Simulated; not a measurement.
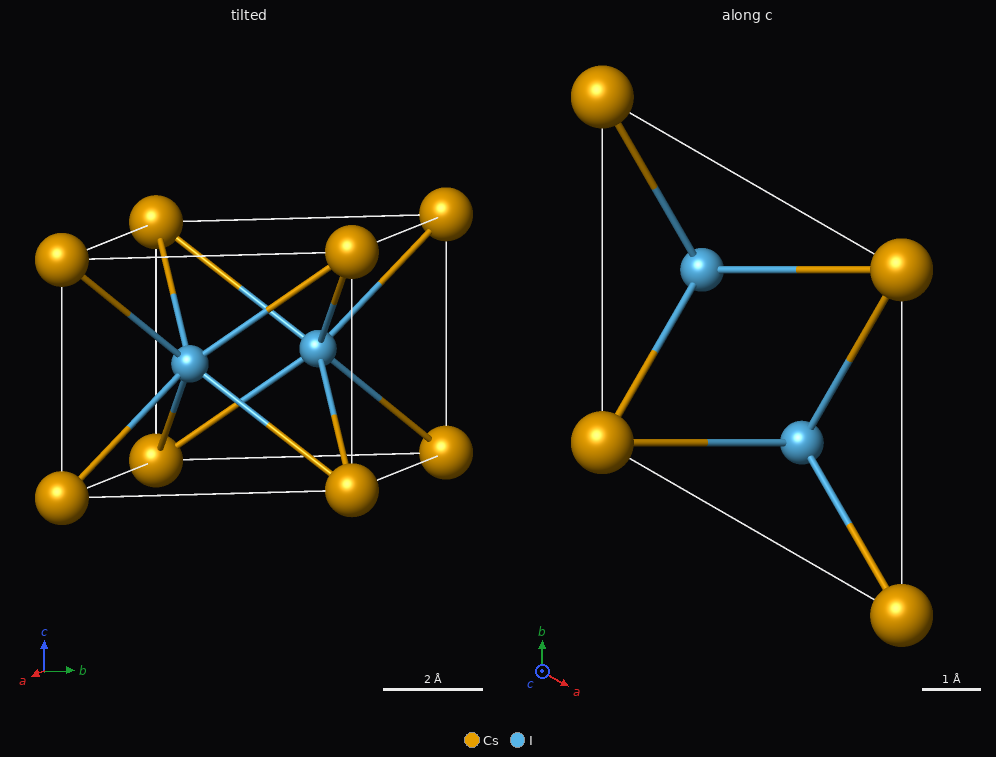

Drawn in the ball-and-stick manner and seen slightly off an axis and along the c axis. The edges of the conventional unit cell are marked. Cell: a = 6.03 Å, b = 6.03 Å, c = 4.90 Å, α = 90.00°, β = 90.00°, γ = 120.00°.

The cell started as a structure type filled with these elements by a generator (whether the compound takes this form wasn't checked). Earlier steps of the study, as a rule a relaxation of our own, may have changed the cell and positions, so they can lie some per cent off the listed ones. It went into a calculation with the program.

What can be read from this drawing?

Answer. The material is CsI$_{2}$. It is primitive hexagonal, space group P6/mmm (No. 191). The structure is of the kind named AlB₂ type. Content of the cell: 1 Cs, 2 I (Z = 1). Cs is linked to twelve I at about 4.3 Å. Each I atom has six Cs in a distorted trigonal prismatic arrangement at about 4.3 Å around it. The bonds build a three-dimensional framework.

The calculation: DFT PBE, scalar-relativistic, plane waves, PAW, with plane waves up to 420 eV, k-mesh 12×12×10, Gaussian smearing of 0.1 eV, no spin polarisation.

Is it conducting or gapped at this level?

Answer. A metal: bands cross the Fermi level.

What net charge does each kind of atom have (Bader)?

Answer. Cs +0.84 e; I -0.42 e.

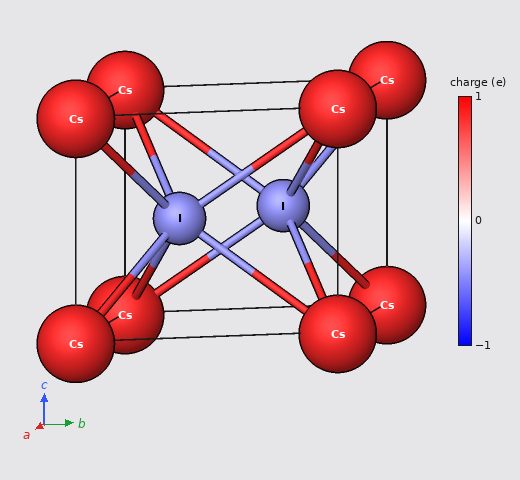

The atoms coloured by those charges. The run's cell of 3 atoms is drawn, so axes and origin can differ from the first picture.

Are forces and stress small enough to call this relaxed?

Answer. Yes. All forces vanish to within 0.01 eV/Å. The pressure is 0.0 GPa, close to zero.

The PBE single point behind this (3 atoms in its input) took 2.3 min (wall time) on one thread of Intel Xeon Platinum 8259CL (Skylake/Cascade Lake), with a peak memory of 0.89 GiB. Launch command: `dft run input.yaml --threads 1 --pin off --max-ram 2560MiB --backend cpu --events-out ev --progress --plain --runs-dir out`. The host was shared, and the program was a development build.
